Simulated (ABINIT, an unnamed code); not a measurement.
## Rhodium (Fm-3m): electron-phonon coupling

Aim: phonons of metallic Rhodium (Fm-3m) and how strongly they couple to the electrons.

Method: DFT PBE, scalar-relativistic, plane waves, PseudoDojo norm-conserving pseudopotentials, in ABINIT 10.8.3.

The database entry behind the starting cell differs from later determinations by our own check (an axis about 0.2 % short against later determinations), so it need not match the best structure at ambient conditions.

### 1. The starting structure

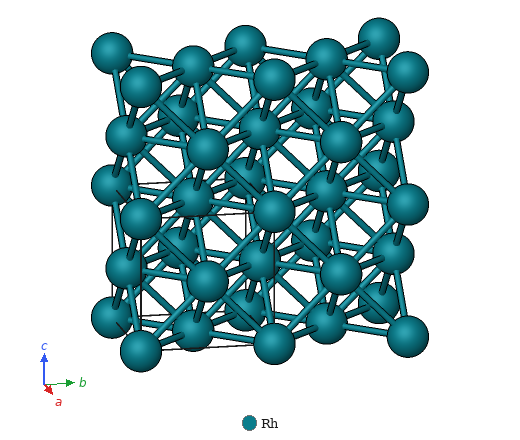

Start, viewed slightly off an axis; rhodium blue. 1×2×2 cells are drawn. This picture shows the conventional cell, with its axes. Some periodic images of atoms are drawn too.

### 2. A first look

A first run with smearing and empty bands tells whether the crystal has a gap, which decides between fixed occupations and smearing later on.

probe.abi

```
# ground state
tolvrs 1.0d-08
prtden 1
prtwf 1

# basis, mesh and filling
ecut 40.0
ngkpt 8 8 8
nshiftk 1
shiftk 0.0 0.0 0.0
istwfk *1
occopt 7
tsmear 0.005
nband 15
nstep 100
diemac 9.0
prtebands 0
prtgsr 0

# cell and atoms
acell 3*1.0 Angstrom
rprim 
    0.0 1.89785 1.89785
    1.89785 0.0 1.89785
    1.89785 1.89785 0.0
ntypat 1
znucl 45
natom 1
typat 1
xred 
    0.0 0.0 0.0
pp_dirpath "./pseudo"
pseudos "Rh.upf"
```

Command:

```bash
> OMP_NUM_THREADS=1 mpirun -n 16 abinit probe.abi > probe.log
```

Numbers of over 12 decimals in the logs are rounded to 6 here.

probe.abo, the main output file:

```text
[banners, grids, parts of the stress and lines that vanish by symmetry left out]
- input  file    -> probe.abi
- output file    -> probe.abo
- root for input  files -> probei
[...]
Symmetries : space group Fm -3 m (#225); Bravais cF (face-center cubic)
[...]
mpw =        1139          nfft =       27000          nkpt =          29
[...]
== DATASET  1 ==================================================================
[...]
-    --> not optimal distribution: autoparal keyword recommended in input file <--
[...]
cutoff_energies: {ecut:  40.0, pawecutdg:  -1.0, }
[...]
ETOT  1  -117.23054895195    -1.172E+02 2.116E-01 1.066E+02
 ETOT  2  -117.25589412524    -2.535E-02 7.920E-03 1.180E+02
 ETOT  3  -117.28769532822    -3.180E-02 9.788E-03 5.988E-02
 ETOT  4  -117.28771633700    -2.101E-05 1.635E-03 2.646E-04
 ETOT  5  -117.28771638428    -4.729E-08 1.005E-03 5.875E-06
 ETOT  6  -117.28771638545    -1.166E-09 1.372E-04 6.831E-08
 ETOT  7  -117.28771638546    -1.350E-11 8.300E-05 2.160E-11
 At SCF step    7       vres2   =  2.16E-11 < tolvrs=  1.00E-08 =>converged.
[...]
sigma(1 1)= -2.57773764E-04  sigma(3 2)=  0.00000000E+00
  sigma(2 2)= -2.57773764E-04  sigma(3 1)=  0.00000000E+00
  sigma(3 3)= -2.57773764E-04  sigma(2 1)=  0.00000000E+00
[...]
convergence: {deltae: -1.350E-11, res2:  2.160E-11, residm:  8.300E-05, diffor: null, }
etotal    :  -1.17287716E+02
[...]
sigma(1 1)= -2.57773764E-04  sigma(3 2)=  0.00000000E+00
  sigma(2 2)= -2.57773764E-04  sigma(3 1)=  0.00000000E+00
  sigma(3 3)= -2.57773764E-04  sigma(2 1)=  0.00000000E+00
[...]
- sigma(1 1)= -7.58396597E+00  sigma(3 2)=  0.00000000E+00
- sigma(2 2)= -7.58396597E+00  sigma(3 1)=  0.00000000E+00
- sigma(3 3)= -7.58396597E+00  sigma(2 1)=  0.00000000E+00
[...]
fcart     -0.0000000000E+00 -0.0000000000E+00 -0.0000000000E+00
           strten     -2.5777376391E-04 -2.5777376391E-04 -2.5777376391E-04
================================================================================

[key lines of the parts left out:]
pressure_GPa:   7.5840E+00
```

Wall time 2.1 s (16 MPI ranks of Arm Neoverse V2, shared host).

This step gave:

```
volume per atom   : 13.67 Å³
pressure          : 7.584 GPa
gap on the k-mesh : 0 eV
```

No gap opens on this mesh, so smearing is kept; the printed pressure holds the stress of the finite basis too.

### 3. Relaxing the cell and atoms

The harmonic expansion needs vanishing forces, and a free crystal bears no stress, so cell and atoms are brought to rest. Stress is more sensitive to the basis than forces are: the last 3 Ha under the cutoff are smoothed with ecutsm, and the cutoff is raised above that of the later runs.

relax.abi

```
# relaxation
ionmov 2
optcell 2
dilatmx 1.08
ntime 40
tolmxf 1.0d-05
tolvrs 1.0d-14
prtwf 0
prtden 0
chksymtnons 0

# basis, mesh and filling
ecut 49.0
ecutsm 3.0
ngkpt 12 12 12
nshiftk 1
shiftk 0.0 0.0 0.0
istwfk *1
occopt 7
tsmear 0.01
nband 15
nstep 100
diemac 1000000.0
prtebands 0
prtgsr 0

# cell and atoms
acell 3*1.0 Angstrom
rprim 
    0.0 1.89785 1.89785
    1.89785 0.0 1.89785
    1.89785 1.89785 0.0
ntypat 1
znucl 45
natom 1
typat 1
xred 
    0.0 0.0 0.0
pp_dirpath "./pseudo"
pseudos "Rh.upf"
```

Command:

```bash
> OMP_NUM_THREADS=1 mpirun -n 16 abinit relax.abi > relax.log
```

relax.abo, the main output file:

```text
[banners, grids, parts of the stress and lines that vanish by symmetry left out]
- input  file    -> relax.abi
- output file    -> relax.abo
- root for input  files -> relaxi
[...]
Symmetries : space group Fm -3 m (#225); Bravais cF (face-center cubic)
[...]
mpw =        1932          nfft =       46656          nkpt =          72
[...]
== DATASET  1 ==================================================================
[...]
cutoff_energies: {ecut:  49.0, pawecutdg:  -1.0, }
[...]
ETOT  1  -117.22725957095    -1.172E+02 3.185E-01 1.830E+02
 ETOT  2  -117.26138282079    -3.412E-02 1.141E-02 1.778E+02
 ETOT  3  -117.28970275494    -2.832E-02 5.836E-03 3.011E-02
 ETOT  4  -117.28970900772    -6.253E-06 3.742E-03 9.199E-04
 ETOT  5  -117.28970911762    -1.099E-07 1.894E-03 3.519E-06
[...]
At SCF step    9       vres2   =  1.12E-15 < tolvrs=  1.00E-14 =>converged.
[...]
sigma(1 1)= -2.76830721E-04  sigma(3 2)=  0.00000000E+00
  sigma(2 2)= -2.76830721E-04  sigma(3 1)=  0.00000000E+00
  sigma(3 3)= -2.76830721E-04  sigma(2 1)=  0.00000000E+00
[...]
convergence: {deltae: -5.542E-13, res2:  1.125E-15, residm:  5.294E-04, diffor: null, }
etotal    :  -1.17289709E+02
[...]
ETOT  1  -117.27791675962    -1.173E+02 5.265E-04 8.263E+01
[...]
At SCF step    9       vres2   =  1.76E-15 < tolvrs=  1.00E-14 =>converged.
[...]
sigma(1 1)= -4.20292316E-05  sigma(3 2)=  0.00000000E+00
  sigma(2 2)= -4.20292316E-05  sigma(3 1)=  0.00000000E+00
  sigma(3 3)= -4.20292316E-05  sigma(2 1)=  0.00000000E+00
[...]
convergence: {deltae:  2.075E-12, res2:  1.757E-15, residm:  1.985E-05, diffor: null, }
etotal    :  -1.17290072E+02
[...]
ETOT  1  -117.28965937020    -1.173E+02 2.581E-05 2.832E+00
[...]
At SCF step    8       vres2   =  3.02E-16 < tolvrs=  1.00E-14 =>converged.
[...]
sigma(1 1)= -2.12326725E-06  sigma(3 2)=  0.00000000E+00
  sigma(2 2)= -2.12326725E-06  sigma(3 1)=  0.00000000E+00
  sigma(3 3)= -2.12326725E-06  sigma(2 1)=  0.00000000E+00
[...]
convergence: {deltae:  2.828E-12, res2:  3.025E-16, residm:  9.821E-06, diffor: null, }
etotal    :  -1.17290081E+02
[...]
ETOT  1  -117.29008001203    -1.173E+02 8.176E-06 8.162E-03
[...]
ETOT  6  -117.29008123536    -3.396E-12 4.402E-06 2.658E-12
 ETOT  7  -117.29008123535     4.320E-12 5.386E-06 2.362E-15
 At SCF step    7       vres2   =  2.36E-15 < tolvrs=  1.00E-14 =>converged.
[...]
sigma(1 1)= -1.81527213E-08  sigma(3 2)=  0.00000000E+00
  sigma(2 2)= -1.81527212E-08  sigma(3 1)=  0.00000000E+00
  sigma(3 3)= -1.81527212E-08  sigma(2 1)=  0.00000000E+00
[...]
convergence: {deltae:  4.320E-12, res2:  2.362E-15, residm:  5.386E-06, diffor: null, }
etotal    :  -1.17290081E+02
[...]
At Broyd/MD step   4, gradients are converged :
[...]
sigma(1 1)= -1.81527213E-08  sigma(3 2)=  0.00000000E+00
  sigma(2 2)= -1.81527212E-08  sigma(3 1)=  0.00000000E+00
  sigma(3 3)= -1.81527212E-08  sigma(2 1)=  0.00000000E+00
[...]
- sigma(1 1)= -5.34071499E-04  sigma(3 2)=  0.00000000E+00
- sigma(2 2)= -5.34071498E-04  sigma(3 1)=  0.00000000E+00
- sigma(3 3)= -5.34071498E-04  sigma(2 1)=  0.00000000E+00
[...]
fcart     -0.0000000000E+00 -0.0000000000E+00 -0.0000000000E+00
           strten     -1.8152721271E-08 -1.8152721250E-08 -1.8152721236E-08
================================================================================

[key lines of the parts left out:]
pressure_GPa:   5.3407E-04
Total energy (etotal) [Ha]= -1.17290081235353E+02
```

Wall time 14 s (16 MPI ranks); 3.6 min of CPU time.

The steps of the relaxation:

```csv
step,energy less that of the first step (eV),largest force (eV/Å),volume (Å³)
1,0.0000,0.0000,13.67
2,-0.0099,0.0000,14.01
3,-0.0101,0.0000,14.08
4,-0.0101,0.0000,14.08
```

```
conventional cell, symmetrised  before  after  change
                         a (Å)   3.796  3.833  +1.0 %
                         b (Å)   3.796  3.833  +1.0 %
                         c (Å)   3.796  3.833  +1.0 %
              volume (Å³/atom)   13.67  14.08  +3.0 %
```

Final coordinates:

```xyz
1
Lattice="0.0000 1.9167 1.9167 1.9167 0.0000 1.9167 1.9167 1.9167 0.0000" Properties=species:S:1:pos:R:3 pbc="T T T"
Rh    0.0000    0.0000    0.0000
```

Read from the output:

```
volume per atom : 14.08 Å³
pressure        : 5.34e-4 GPa
```

The volume changes by +3.0 % in this run and stands +3.0 % from the first cell.

### 4. Ground state

The response is built on these wavefunctions, so the potential is converged far more tightly than an energy would need. Smearing stays on, as the first look found no gap above 0.3 eV.

gs.abi

```
# ground state
tolvrs 1.0d-16
prtden 1
prtwf 1

# basis, mesh and filling
ecut 40.0
ngkpt 12 12 12
nshiftk 1
shiftk 0.0 0.0 0.0
istwfk *1
occopt 7
tsmear 0.01
nband 15
nstep 100
diemac 1000000.0
prtebands 0
prtgsr 0

# cell and atoms
acell 3*1.0 Angstrom
rprim 
    0.0 1.916672051 1.916672051
    1.916672051 0.0 1.916672051
    1.916672051 1.916672051 0.0
ntypat 1
znucl 45
natom 1
typat 1
xred 
    0.0 0.0 0.0
pp_dirpath "./pseudo"
pseudos "Rh.upf"
```

Command:

```bash
> OMP_NUM_THREADS=1 mpirun -n 16 abinit gs.abi > gs.log
```

gs.abo, the main output file:

```text
[banners, grids, parts of the stress and lines that vanish by symmetry left out]
- input  file    -> gs.abi
- output file    -> gs.abo
- root for input  files -> gsi
[...]
Symmetries : space group Fm -3 m (#225); Bravais cF (face-center cubic)
[...]
mpw =        1174          nfft =       27000          nkpt =          72
[...]
== DATASET  1 ==================================================================
[...]
cutoff_energies: {ecut:  40.0, pawecutdg:  -1.0, }
[...]
ETOT  1  -117.22983270526    -1.172E+02 3.667E-01 1.082E+02
 ETOT  2  -117.25883415292    -2.900E-02 6.542E-02 1.101E+02
 ETOT  3  -117.28981772050    -3.098E-02 5.460E-03 1.688E-02
 ETOT  4  -117.28982593846    -8.218E-06 2.343E-03 5.687E-04
 ETOT  5  -117.28982605976    -1.213E-07 1.451E-03 2.411E-06
[...]
ETOT  9  -117.28982606002    -1.378E-12 4.616E-04 1.762E-15
 ETOT 10  -117.28982606002    -2.103E-12 2.097E-04 9.177E-18
 At SCF step   10       vres2   =  9.18E-18 < tolvrs=  1.00E-16 =>converged.
[...]
sigma(1 1)=  3.92677266E-05  sigma(3 2)=  0.00000000E+00
  sigma(2 2)=  3.92677266E-05  sigma(3 1)=  0.00000000E+00
  sigma(3 3)=  3.92677266E-05  sigma(2 1)=  0.00000000E+00
[...]
convergence: {deltae: -2.103E-12, res2:  9.177E-18, residm:  2.097E-04, diffor: null, }
etotal    :  -1.17289826E+02
[...]
sigma(1 1)=  3.92677266E-05  sigma(3 2)=  0.00000000E+00
  sigma(2 2)=  3.92677266E-05  sigma(3 1)=  0.00000000E+00
  sigma(3 3)=  3.92677266E-05  sigma(2 1)=  0.00000000E+00
[...]
- sigma(1 1)=  1.15529640E+00  sigma(3 2)=  0.00000000E+00
- sigma(2 2)=  1.15529640E+00  sigma(3 1)=  0.00000000E+00
- sigma(3 3)=  1.15529640E+00  sigma(2 1)=  0.00000000E+00
[...]
fcart     -0.0000000000E+00 -0.0000000000E+00 -0.0000000000E+00
           strten      3.9267726589E-05  3.9267726589E-05  3.9267726589E-05
================================================================================

[key lines of the parts left out:]
pressure_GPa:  -1.1553E+00
```

Run time: 3.8 s. Hardware: 16 MPI ranks; 59 s of CPU time.

Numbers from this step:

* pressure: -1.155 GPa

The cell stands at -1.2 GPa: the relaxation ran with a smoothed and higher cutoff, and the difference is a stress of the finite basis.

[end of part 1 of 6]

[Host names and launcher messages were left out of these logs when they were recorded.]

[Logs are printed without paths, hosts, clocks, repeated set-up lines and the standing remarks that a program may print on its own settings, such as how far it seeks lower states.]

[Hosts, paths, dates, database ids (printed as entryN), source tags and the programs' standing remarks are cut or masked in the printed files.]
